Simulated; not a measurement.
**Ru2C: what a guessed cell relaxes into**

Where does this trial cell of Ru2C go when cell and atoms are let free?

Program: an electronic-structure code. Level of theory: DFT PBE, scalar-relativistic, plane waves, PAW. These are calculated values, not measurements.

## Step 1: The system as given

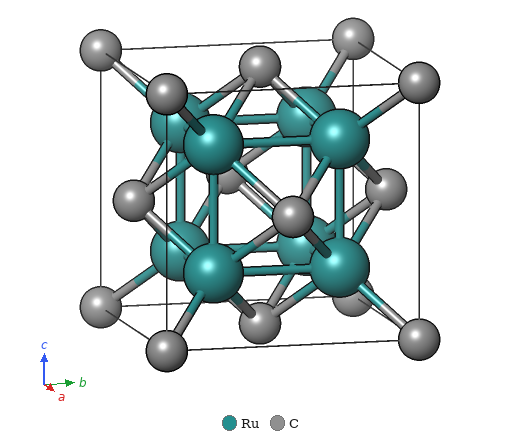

Start, viewed slightly off an axis; ruthenium teal, carbon grey. Atoms on the faces are drawn again on the opposite ones. The cell drawn here is the conventional one.

As a file:

```cif
data_structure
_symmetry_space_group_name_H-M 'Fm-3m'
_symmetry_Int_Tables_number 225
_cell_length_a 5.1068
_cell_length_b 5.1068
_cell_length_c 5.1068
_cell_angle_alpha 90.000
_cell_angle_beta 90.000
_cell_angle_gamma 90.000
_cell_volume 133.18
loop_
_atom_site_label
_atom_site_type_symbol
_atom_site_symmetry_multiplicity
_atom_site_Wyckoff_symbol
_atom_site_fract_x
_atom_site_fract_y
_atom_site_fract_z
_atom_site_occupancy
Ru1 Ru 8 c 0.25000 0.75000 0.75000 1
C1 C 4 a 0.00000 0.00000 0.00000 1
```

A structure generator made this guess: species swapped into a database cell of DyH2 (Fm-3m, No. 225), with C on the Dy sites and Ru on the H sites. Its size is a rough estimate.

## Step 2: The guess as it stands, on a coarse mesh

input.yaml reads:

```yaml
crystal:
  lattice:
    - [0.0, 2.55338723, 2.55338723]
    - [2.55338723, 0.0, 2.55338723]
    - [2.55338723, 2.55338723, 0.0]
  atoms:
    - { symbol: Ru, position: [0.25, 0.25, 0.25] }
    - { symbol: Ru, position: [0.75, 0.75, 0.75] }
    - { symbol: C, position: [0.0, 0.0, 0.0] }
basis:
  ecutwfc: 420
kpoints:
  mp_grid: { grid: [6, 6, 6] }
hamiltonian:
  xc: pbe
scf:
  occupations: { method: gaussian, width: 0.1 }
  lower_state_search: "off"
output:
  forces: true
  stress: true
  eigenvalues: true
```

Launch:

```
$ dft run input.yaml --threads 1 --pin off --max-ram 2560MiB --backend cpu --events-out ev --progress --plain --runs-dir out
```

What it wrote, cut to the lines that bear on the results:

```text
Warning: RAYON_NUM_THREADS=1 ignored (pool sized by the plan → 1); use --threads N
[...]
Pseudopotentials: kind: paw
Pseudopotential: Ru, paw, valence charge 16, recommended cutoff 420 eV (normal), Ru.paw
Pseudopotential: C, paw, valence charge 4, recommended cutoff 420 eV (normal), C.paw
Functional definition: PBE
[...]
Crystal: 3 atoms, lattice volume = 33.295 Å³
Basis set: ecut = 420 eV, 645 PW (Γ), exchange–correlation on 50×50×50 points (8 copies of the dense FFT grid, shifted against one another)
Bands: 22, of which v1, the nominal top of the filled ones, is band 18 counted from 1 (17 counted from 0)
Symmetry: 48 space group operations
Space group: Fm-3m (ITA 225), of the structure as read, at distance tolerance 3.2e-5 Å
k-points: 16 of 216
[...]
SCF iter   1: F=—  HF=-12005.784105 eV  |F-HF|=—  |Δ(HF+E_count)|=         —  Δρ=8.31e-3  dr2=1.61e-2  ethr=1.77e-3  ⟨swp⟩=5.2  Hψ=1492  notcnv=0
[...]
SCF iter   6: F=-12005.780236 eV  HF=-12005.780236 eV  |F-HF|=1.41e-8  |Δ(HF+E_count)|=   2.95e-7  Δρ=1.06e-5  dr2=1.46e-8  ethr=2.78e-10  ⟨swp⟩=6.3  Hψ=1609  notcnv=0
[...]
SCF converged after 6 iterations
Free energy (F): -12005.780236 eV
[...]
E sigma→0 (E₀):  -12005.774091 eV
Entropy (-TS):   -0.012290 eV (-4.097 meV/atom)
Fermi energy:    21.826145 eV
[...]
--- Forces (eV/Å), atoms counted from 1 ---
  atom   1  Ru    -0.00000000    -0.00000000    -0.00000000
  atom   2  Ru     0.00000000     0.00000000    -0.00000000
  atom   3  C     -0.00000000     0.00000000    -0.00000000
[...]
--- Stress (GPa, compression-positive) ---
       17.667327      -0.000000       0.000000
        0.000000      17.667327      -0.000000
        0.000000      -0.000000      17.667327
  P = ⅓ Tr σ = 17.6673 GPa (176.673 kbar)
--- Band table (eV; the first three rows and the last of 16) ---
  k-point 0: bands = ["-51.2890", "-50.9620", "-21.5329", "-21.5329", "-21.5329", "-20.8431", "-20.8431", "-20.8431", "8.2918", "14.2317", "14.2317", "14.2317", "16.0844", "16.0844", "22.4227", "22.6984", "22.6984", "22.6984", "24.8564", "24.8564", "25.8350", "25.8350"]
[...]
```

Run time: 0.56 s. Hardware: 1 thread of AMD EPYC 9R45 (Zen 5), shared host; peak memory 0.31 GiB.

Read-out: pressure 17.7 GPa, largest force 0.00 eV/Å, gap on this mesh none (metal). A cheap, loose relaxation comes first.

## Step 3: A loose first relaxation

Changes to input.yaml since step 2:

```diff
@@ -22 +22,6 @@
   eigenvalues: true
+relax:
+  adjacent_minimum: "off"
+  f_tol: 0.04
+  max_steps: 70
+  cell: { stress_tol: 0.4 }
```

Launch:

```
$ dft run input.yaml --threads 1 --pin off --max-ram 2560MiB --backend cpu --events-out ev --progress --plain --runs-dir out
```

What it wrote:

```text
Warning: RAYON_NUM_THREADS=1 ignored (pool sized by the plan → 1); use --threads N
Engine: dft, x86_64-unknown-linux-gnu
Pseudopotentials: kind: paw
Pseudopotential: Ru, paw, valence charge 16, recommended cutoff 420 eV (normal), Ru.paw
Pseudopotential: C, paw, valence charge 4, recommended cutoff 420 eV (normal), C.paw
Functional definition: PBE
  parameter kappa = 0.804
  parameter beta = 0.06672455060314922
  exchange = pbe_x(kappa = kappa, mu = beta*pi^2/3)
  correlation = pbe_c(beta = beta)
Crystal: 3 atoms, lattice volume = 33.295 Å³
Basis set: ecut = 420 eV, 645 PW (Γ), exchange–correlation on 50×50×50 points (8 copies of the dense FFT grid, shifted against one another)
Bands: 22, of which v1, the nominal top of the filled ones, is band 18 counted from 1 (17 counted from 0)
Symmetry: 48 space group operations
Space group: Fm-3m (ITA 225), of the structure as read, at distance tolerance 3.2e-5 Å
k-points: 16 of 216
Non-local potential: Ru, projectors of the file, l = 0: 3, l = 1: 2, l = 2: 2, l = 3: 1
Non-local potential: C, projectors of the file, l = 0: 2, l = 1: 2, l = 2: 1
PAW form: soft (Blöchl's): semilocal exchange-correlation on the pseudo side does not see the compensation charge
PAW one-centre angular grid: Ru, 590 points (default); XC on 64 Gauss nodes
PAW one-centre angular grid: C, 110 points (default); XC on 64 Gauss nodes
Initial density: superposition of atomic densities (neutral atoms: chi_scale 0, normalization atom), corrected by the library's trained network
Initial wavefunctions: pseudopotential atomic-orbital guess
Functional: x = pbe(κ = 0.804, μ = 0.2195149727645171), c = pbe(β = 0.06672455060314922)
SCF iter   1: F=—  HF=-12005.784105 eV  |F-HF|=—  |Δ(HF+E_count)|=         —  Δρ=8.31e-3  dr2=1.61e-2  ethr=1.77e-3  ⟨swp⟩=5.2  Hψ=1492  notcnv=0
preconditioner: auto → Kerker (q_TF=auto, 2.764 Å⁻¹)  [metal: Δε(μ)=0.054 eV  Ē_g=6.716 eV  σ=0.100 eV  W_gap=0.29  n_scr=14 (ndim 8)  ℏωp=28.8 eV  f_vac=0.000  D(μ)=2.48/eV (n_scr^D=26)]
SCF iter   2: F=—  HF=-12005.781384 eV  |F-HF|=—  |Δ(HF+E_count)|=   2.72e-3  Δρ=4.58e-3  dr2=5.02e-3  ethr=4.48e-5  ⟨swp⟩=2.0  Hψ=579  notcnv=0
SCF iter   3: F=—  HF=-12005.780276 eV  |F-HF|=—  |Δ(HF+E_count)|=   1.11e-3  Δρ=7.58e-4  dr2=2.58e-4  ethr=1.40e-5  ⟨swp⟩=2.1  Hψ=516  notcnv=0
SCF iter   4: F=—  HF=-12005.780231 eV  |F-HF|=—  |Δ(HF+E_count)|=   4.55e-5  Δρ=2.17e-4  dr2=1.40e-5  ethr=7.16e-7  ⟨swp⟩=2.1  Hψ=483  notcnv=0
SCF iter   5: F=—  HF=-12005.780236 eV  |F-HF|=—  |Δ(HF+E_count)|=   5.00e-6  Δρ=5.35e-5  dr2=7.24e-7  ethr=3.88e-8  ⟨swp⟩=2.0  Hψ=501  notcnv=0
SCF iter   6: F=-12005.780236 eV  HF=-12005.780236 eV  |F-HF|=1.41e-8  |Δ(HF+E_count)|=   2.95e-7  Δρ=1.06e-5  dr2=1.45e-8  ethr=2.78e-10  ⟨swp⟩=6.3  Hψ=1606  notcnv=0
SCF 1 converged in 6 iterations: F = -12005.780236 eV  dr2 = 1.45e-8
relax step   1: F+E_penalty+E_count = -12005.78023612 eV  Δ(F+E_penalty+E_count) = +0.000e0 eV  max|allowed force component| = 1.696e-17 eV/Å  Δτ_max = 0.0000 Å  P = +17.667 GPa  Ω = 33.295 Å³  (6 SCF iters, dr2 threshold 1.00e-7 eV, accepted)
Crystal: 3 atoms, lattice volume = 35.382 Å³
Basis set: ecut = 420 eV, 701 PW (Γ), exchange–correlation on 50×50×50 points (8 copies of the dense FFT grid, shifted against one another)
Initial density: handed on by an earlier stage of this run
Initial wavefunctions: those handed on with the density
iter 1 solved again at ethr=1.92e-4 eV; its pass at ethr=3.10e-3 eV (dr2=6.92e-2 eV) is discarded
SCF iter   1: F=—  HF=-12005.884433 eV  |F-HF|=—  |Δ(HF+E_count)|=         —  Δρ=1.13e-2  dr2=6.92e-2  ethr=1.92e-4  ⟨swp⟩=1.0  Hψ=1763  notcnv=0
preconditioner: auto → Kerker (q_TF=auto, 2.736 Å⁻¹)  [metal: Δε(μ)=0.070 eV  Ē_g=6.273 eV  σ=0.100 eV  W_gap=0.38  n_scr=14 (ndim 8)  ℏωp=27.9 eV  f_vac=0.000  D(μ)=2.51/eV (n_scr^D=26)]
SCF iter   2: F=—  HF=-12005.873450 eV  |F-HF|=—  |Δ(HF+E_count)|=   1.10e-2  Δρ=5.62e-3  dr2=1.78e-2  ethr=1.92e-4  ⟨swp⟩=1.4  Hψ=359  notcnv=0
SCF iter   3: F=—  HF=-12005.869337 eV  |F-HF|=—  |Δ(HF+E_count)|=   4.11e-3  Δρ=7.16e-4  dr2=1.73e-4  ethr=4.95e-5  ⟨swp⟩=2.0  Hψ=450  notcnv=0
SCF iter   4: F=—  HF=-12005.869295 eV  |F-HF|=—  |Δ(HF+E_count)|=   4.26e-5  Δρ=2.24e-4  dr2=1.56e-5  ethr=4.80e-7  ⟨swp⟩=2.0  Hψ=612  notcnv=0
SCF iter   5: F=—  HF=-12005.869292 eV  |F-HF|=—  |Δ(HF+E_count)|=   2.52e-6  Δρ=6.89e-5  dr2=1.53e-6  ethr=4.32e-8  ⟨swp⟩=2.0  Hψ=478  notcnv=0
SCF iter   6: F=-12005.869292 eV  HF=-12005.869292 eV  |F-HF|=2.43e-8  |Δ(HF+E_count)|=   6.07e-8  Δρ=2.20e-5  dr2=7.32e-8  ethr=8.33e-10  ⟨swp⟩=5.3  Hψ=1576  notcnv=0
SCF 2 converged in 6 iterations: F = -12005.869292 eV  dr2 = 7.32e-8
relax step   2: F+E_penalty+E_count = -12005.86929220 eV  Δ(F+E_penalty+E_count) = -8.906e-2 eV  max|allowed force component| = 6.168e-17 eV/Å  Δτ_max = 0.0000 Å  P = -2.463 GPa  Ω = 35.382 Å³  energy of the carried Pulay correction = -2.694e-3 eV  (6 SCF iters, dr2 threshold 3.00e-7 eV, accepted)
Crystal: 3 atoms, lattice volume = 35.113 Å³
iter 1 solved again at ethr=2.80e-6 eV; its pass at ethr=3.10e-3 eV (dr2=1.01e-3 eV) is discarded
SCF iter   1: F=—  HF=-12005.872117 eV  |F-HF|=—  |Δ(HF+E_count)|=         —  Δρ=1.36e-3  dr2=9.88e-4  ethr=2.80e-6  ⟨swp⟩=2.0  Hψ=1733  notcnv=0
preconditioner: auto → Kerker (q_TF=auto, 2.740 Å⁻¹)  [metal: Δε(μ)=0.085 eV  Ē_g=6.330 eV  σ=0.100 eV  W_gap=0.45  n_scr=14 (ndim 8)  ℏωp=28.0 eV  f_vac=0.000  D(μ)=2.45/eV (n_scr^D=26)]
SCF iter   2: F=—  HF=-12005.871964 eV  |F-HF|=—  |Δ(HF+E_count)|=   1.53e-4  Δρ=6.85e-4  dr2=2.61e-4  ethr=2.74e-6  ⟨swp⟩=1.4  Hψ=359  notcnv=0
SCF iter   3: F=—  HF=-12005.871905 eV  |F-HF|=—  |Δ(HF+E_count)|=   5.97e-5  Δρ=8.45e-5  dr2=1.95e-6  ethr=7.24e-7  ⟨swp⟩=2.0  Hψ=455  notcnv=0
iter 4 did not close the SCF: its close was put off for the readings that it lacked (scf_convergence_deferred on its scf_iter line)
SCF iter   4: F=-12005.871904 eV  HF=-12005.871904 eV  |F-HF|=2.00e-8  |Δ(HF+E_count)|=   2.99e-7  Δρ=1.47e-5  dr2=9.01e-8  ethr=5.42e-9  ⟨swp⟩=2.1  Hψ=496  notcnv=0
iter 5 did not close the SCF: its close was put off for the readings that it lacked (scf_convergence_deferred on its scf_iter line)
SCF iter   5: F=-12005.871904 eV  HF=-12005.871904 eV  |F-HF|=1.08e-9  |Δ(HF+E_count)|=   8.24e-9  Δρ=4.14e-6  dr2=8.83e-9  ethr=2.50e-10  ⟨swp⟩=2.5  Hψ=514  notcnv=0
SCF iter   6: F=-12005.871904 eV  HF=-12005.871904 eV  |F-HF|=8.37e-11  |Δ(HF+E_count)|=  5.28e-11  Δρ=1.26e-6  dr2=5.87e-10  ethr=2.45e-11  ⟨swp⟩=1.9  Hψ=1060  notcnv=0
SCF 3 converged in 6 iterations: F = -12005.871904 eV  dr2 = 5.87e-10
relax step   3: F+E_penalty+E_count = -12005.87190422 eV  Δ(F+E_penalty+E_count) = -2.612e-3 eV  max|allowed force component| = 1.326e-16 eV/Å  Δτ_max = 0.0000 Å  P = -0.226 GPa  Ω = 35.113 Å³  energy of the carried Pulay correction = -2.356e-3 eV  (6 SCF iters, dr2 threshold 3.00e-7 eV, accepted)
Initial wavefunctions: pseudopotential atomic-orbital guess (no wavefunctions were taken with the density)
iter 1 solved again at ethr=3.84e-8 eV; its pass at ethr=3.10e-3 eV (dr2=1.38e-5 eV) is discarded
SCF iter   1: F=—  HF=-12005.874352 eV  |F-HF|=—  |Δ(HF+E_count)|=         —  Δρ=2.77e-4  dr2=3.55e-6  ethr=3.84e-8  ⟨swp⟩=3.6  Hψ=2477  notcnv=0
preconditioner: auto → Kerker (q_TF=auto, 2.740 Å⁻¹)  [metal: Δε(μ)=0.083 eV  Ē_g=6.330 eV  σ=0.100 eV  W_gap=0.44  n_scr=14 (ndim 8)  ℏωp=28.0 eV  f_vac=0.000  D(μ)=2.45/eV (n_scr^D=26)]
SCF iter   2: F=—  HF=-12005.874377 eV  |F-HF|=—  |Δ(HF+E_count)|=   2.46e-5  Δρ=1.45e-4  dr2=8.03e-7  ethr=9.86e-9  ⟨swp⟩=1.7  Hψ=382  notcnv=0
SCF iter   3: F=—  HF=-12005.874385 eV  |F-HF|=—  |Δ(HF+E_count)|=   8.38e-6  Δρ=1.11e-5  dr2=1.30e-8  ethr=2.23e-9  ⟨swp⟩=2.1  Hψ=487  notcnv=0
iter 4 did not close the SCF: its close was put off for the readings that it lacked (scf_convergence_deferred on its scf_iter line)
SCF iter   4: F=-12005.874385 eV  HF=-12005.874385 eV  |F-HF|=4.55e-11  |Δ(HF+E_count)|=   1.86e-8  Δρ=7.78e-7  dr2=1.32e-10  ethr=3.62e-11  ⟨swp⟩=2.0  Hψ=494  notcnv=0
iter 5 did not close the SCF: its close was put off for the readings that it lacked (scf_convergence_deferred on its scf_iter line)
SCF iter   5: F=-12005.874385 eV  HF=-12005.874385 eV  |F-HF|=1.82e-12  |Δ(HF+E_count)|=  1.27e-11  Δρ=1.21e-7  dr2=3.31e-12  ethr=1.00e-12  ⟨swp⟩=2.1  Hψ=536  notcnv=0
SCF iter   6: F=-12005.874385 eV  HF=-12005.874385 eV  |F-HF|=7.28e-12  |Δ(HF+E_count)|=  5.46e-12  Δρ=3.61e-8  dr2=4.19e-13  ethr=1.00e-12  ⟨swp⟩=1.7  Hψ=840  notcnv=0
SCF 4 converged in 6 iterations: F = -12005.874385 eV  dr2 = 4.19e-13
relax step   4: F+E_penalty+E_count = -12005.87438526 eV  Δ(F+E_penalty+E_count) = -2.481e-3 eV  max|allowed force component| = 1.326e-16 eV/Å  Δτ_max = 0.0000 Å  P = -0.196 GPa  Ω = 35.113 Å³  stress off target by 1.96e-1 GPa  SCF on the basis re-selected at this cell (its energy is not comparable with the rows above)  (6 SCF iters)
basis re-selected at this cell: Δ(F+E_penalty+E_count) = -2.481e-3 eV, ΔP = +0.031 GPa vs the last step (what re-selecting the basis moved, of the pressure what is left beyond the Pulay correction that the steps carried, after the strain that the cell walked since its last selection, with what the two solves' SCF thresholds leave and, on support functions, any second-order correction that the steps lacked; it is no measure of the basis error at this ecutwfc). This SCF's stress stands 1.96e-1 GPa from its target on what of the cell is left free (relax.cell.stress_tol is 4.00e-1 GPa) and its largest allowed force component is 1.33e-16 eV/Å (relax.f_tol is 4.00e-2 eV/Å): within both
SCF converged after 6 iterations
Free energy (F): -12005.874385 eV
Harris-Foulkes:  -12005.874385 eV  (|F-HF|=7.28e-12)
Internal energy: -12005.862111 eV  (E = F + TS)
E sigma→0 (E₀):  -12005.868248 eV
Entropy (-TS):   -0.012274 eV (-4.091 meV/atom)
Fermi energy:    20.408365 eV
--- Per-component energies (eV) ---
  E_band       = -157.068217
  E_kinetic    = 1117.745204
  E_local      = -2957.289928  (includes V_loc(G=0)·N_el)
  E_nonlocal   = 716.864224
  E_hartree    = 976.910255
  E_xc         = -428.014995
  E_vxc        = -536.619654  (∫ρ·V_xc dr)
  E_paw        = -7021.855890  (= ΣΔE_a)
  E_vpaw       = -451.588233  (= ΣTr[D̂ρ^β])
  E_aug_tail   = -0.000319  (compensation charges beyond the density's cutoff)
  E_ewald      = -4410.220663
  E_smearing   = -0.012274  (= −TS)
  E_closure    = -0.000000  (closes the sum)
  Σ components = -12005.874385   (vs F -12005.874385, Δ=0.00e0)
--- Forces (eV/Å), atoms counted from 1 ---
  atom   1  Ru     0.00000000     0.00000000     0.00000000
  atom   2  Ru    -0.00000000    -0.00000000    -0.00000000
  atom   3  C     -0.00000000     0.00000000     0.00000000
  max |Σ_I F_I| component: 4.63e-17 eV/Å
--- Stress (GPa, compression-positive) ---
       -0.195913      -0.000000       0.000000
       -0.000000      -0.195913      -0.000000
       -0.000000      -0.000000      -0.195913
  P = ⅓ Tr σ = -0.1959 GPa (-1.959 kbar)
--- Band table (eV; the first three rows and the last of 16) ---
  k-point 0: bands = ["-52.5665", "-52.3027", "-22.7707", "-22.7707", "-22.7707", "-22.1843", "-22.1843", "-22.1843", "7.3072", "13.3498", "13.3498", "13.3498", "15.1035", "15.1035", "20.9943", "21.2248", "21.2248", "21.2248", "23.2063", "23.2063", "24.2617", "24.2617"]
  k-point 1: bands = ["-52.5485", "-52.3200", "-22.7418", "-22.7349", "-22.7349", "-22.2355", "-22.2272", "-22.2272", "7.5906", "13.3901", "13.6327", "13.6327", "15.4598", "15.4598", "20.2725", "20.7047", "20.7047", "21.9460", "22.1583", "22.1583", "24.0100", "24.3645"]
  k-point 2: bands = ["-52.4995", "-52.3675", "-22.6565", "-22.6346", "-22.6346", "-22.3657", "-22.3416", "-22.3416", "8.1567", "13.8429", "14.3417", "14.3417", "16.4802", "16.4802", "18.8538", "19.4938", "19.4938", "20.2150", "20.2150", "21.7942", "24.3153", "24.5901"]
  k-point 15: bands = ["-52.4541", "-52.4101", "-22.9592", "-22.9018", "-22.6886", "-22.3070", "-22.0935", "-22.0594", "8.5952", "13.8967", "15.2194", "15.4826", "16.4714", "17.1299", "17.2185", "19.0057", "19.5029", "19.7516", "20.1140", "20.8765", "22.9761", "23.0680"]
--- Relaxed structure (3 steps of the walk, 3 accepted, 1 SCFs on fresh bases) ---
  F+E_penalty+E_count = -12005.87438526 eV   max|allowed force component| = 1.326e-16 eV/Å   (the final SCF, on the basis selected at the relaxed cell)
  cell:  # Å, volume = 35.1126 Å³
    - [2.0381488131582358e-34, 2.5990272022695327, 2.5990272022695327]
    - [2.5990272022695327, 8.152595252632943e-34, 2.5990272022695327]
    - [2.5990272022695327, 2.5990272022695327, 8.152595252632945e-34]
  atoms:
    - { symbol: Ru, position: [0.24999999999999997, 0.24999999999999997, 0.24999999999999997] }
    - { symbol: Ru, position: [0.7499999999999999, 0.7499999999999999, 0.7499999999999999] }
    - { symbol: C, position: [-1.0989688761421947e-33, 1.49276447105243e-33, 5.542262146693416e-34] }
```

Run time: 2 s. Hardware: 1 thread of AMD EPYC 9R45 (Zen 5), shared host; peak memory 0.33 GiB.

The steps of the relaxation:

```csv
step,energy from step 1 (eV/cell),largest force component (eV/Å),pressure (GPa),volume (Å³)
1,0.0000,0.0000,17.67,33.30
2,-0.0891,0.0000,-2.46,35.38
3,-0.0917,0.0000,-0.23,35.11
4,-0.0941,0.0000,-0.20,35.11
```

Step 1 is the start. Step 4 repeats the geometry before it on a plane-wave basis chosen anew for that cell, so its energy need not be comparable with the rows above.

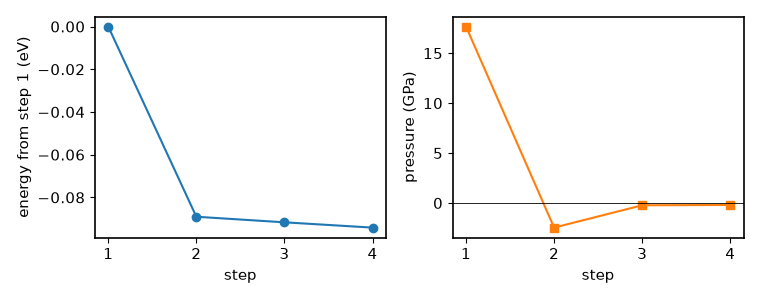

Energy and pressure along the relaxation.

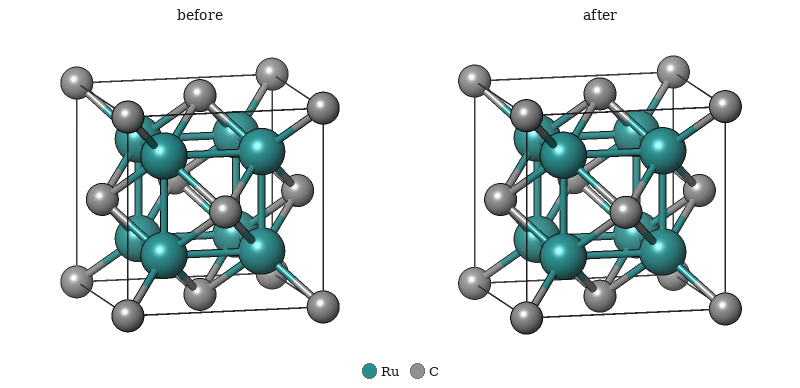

The structure before (left) and after (right) the relaxation, drawn at the same scale. The change is too small to see at this scale.

Lengths and angles in the start's conventional setting:

|  | before | after | change |
| --- | --- | --- | --- |
| a (Å) | 5.107 | 5.198 | +1.8 % |
| b (Å) | 5.107 | 5.198 | +1.8 % |
| c (Å) | 5.107 | 5.198 | +1.8 % |
| volume (Å³/atom) | 11.10 | 11.70 | +5.5 % |
| shortest distance (Å) | 2.211 | 2.251 | +1.8 % |
| space group (0.01 Å) | Fm-3m | Fm-3m | same |

Forces and stress were held to the start's 48 operations: a distortion of lower symmetry was not tested.

## Step 4: Spin check on a coarse mesh

input.yaml reads:

```yaml
crystal:
  lattice:
    - [0.0, 2.5990272023, 2.5990272023]
    - [2.5990272023, 0.0, 2.5990272023]
    - [2.5990272023, 2.5990272023, 0.0]
  atoms:
    - { symbol: Ru, position: [0.25, 0.25, 0.25], spin: 1.0 }
    - { symbol: Ru, position: [0.75, 0.75, 0.75], spin: 1.0 }
    - { symbol: C, position: [0.0, 0.0, 0.0] }
basis:
  ecutwfc: 420
kpoints:
  mp_grid: { grid: [6, 6, 6] }
hamiltonian:
  xc: pbe
scf:
  occupations: { method: gaussian, width: 0.1 }
  lower_state_search: "off"
output:
  forces: true
  stress: true
  eigenvalues: true
  populations: true
magnetization:
  spin_polarized: true
```

Launch:

```
$ dft run input.yaml --threads 1 --pin off --max-ram 2560MiB --backend cpu --events-out ev --progress --plain --runs-dir out
```

What it wrote, cut to the lines that bear on the results:

```text
[...]
SCF converged after 16 iterations
Magnetization: -0.0000 μB (18.0000 up, 18.0000 down)
Absolute magnetization: 0.0000 μB (∫|ρ↑−ρ↓|, with the PAW one-centre terms)
Spin contamination: 0.0000 ħ² per cell (⟨S²⟩ above its minimum at these occupations)
Per-site moments (μB) at R_I (Å): [(-1.1588885722063399e-6, 0.9284647277064214), (-1.158888572240599e-6, 0.9284647277064212), (-4.974787613310486e-7, 0.9284647277064212)]
Free energy (F): -12005.874385 eV
[...]
E sigma→0 (E₀):  -12005.868248 eV
Entropy (-TS):   -0.012274 eV (-4.091 meV/atom)
Fermi energy:    20.408366 eV
[...]
--- Forces (eV/Å), atoms counted from 1 ---
  atom   1  Ru     0.00000000    -0.00000000    -0.00000000
  atom   2  Ru     0.00000000     0.00000000     0.00000000
  atom   3  C     -0.00000000     0.00000000    -0.00000000
[...]
--- Stress (GPa, compression-positive) ---
       -0.195907       0.000000       0.000000
        0.000000      -0.195907      -0.000000
        0.000000       0.000000      -0.195907
  P = ⅓ Tr σ = -0.1959 GPa (-1.959 kbar)
--- Band table (eV; the first three rows and the last of 32) ---
  k-point 0 ↑: bands = ["-52.5665", "-52.3027", "-22.7707", "-22.7707", "-22.7707", "-22.1843", "-22.1843", "-22.1843", "7.3072", "13.3498", "13.3498", "13.3498", "15.1035", "15.1035", "20.9943", "21.2248", "21.2248", "21.2248", "23.2063", "23.2063", "24.2617", "24.2617", "24.2617"]
[...]
--- Löwdin populations: 3 sites ---
  site symbol       q [e]    m [muB]
     0     Ru     15.6249    -0.0000
     1     Ru     15.6249    -0.0000
     2      C      4.5973    -0.0000
  spilling = 0.004246 (of n_electrons = 36.000000)
```

Run time: 1.8 s. Hardware: 1 thread of AMD EPYC 9R45 (Zen 5), shared host; peak memory 0.33 GiB.

Per atom:

```csv
atom,Löwdin electrons
Ru1,15.62
Ru2,15.62
C3,4.60
```

The Löwdin counts miss 0.15 of the 36 electrons, which the atomic orbitals do not span, so they are no charges.

The same cell is solved with trial moments on Ru. The largest site moment that stays is 0.00 μB and the cell's total 0.00 μB. The workflow keeps spin only above 0.25 μB on a site, so the next run goes without spin.

(Part 1 of 2 ends here.)
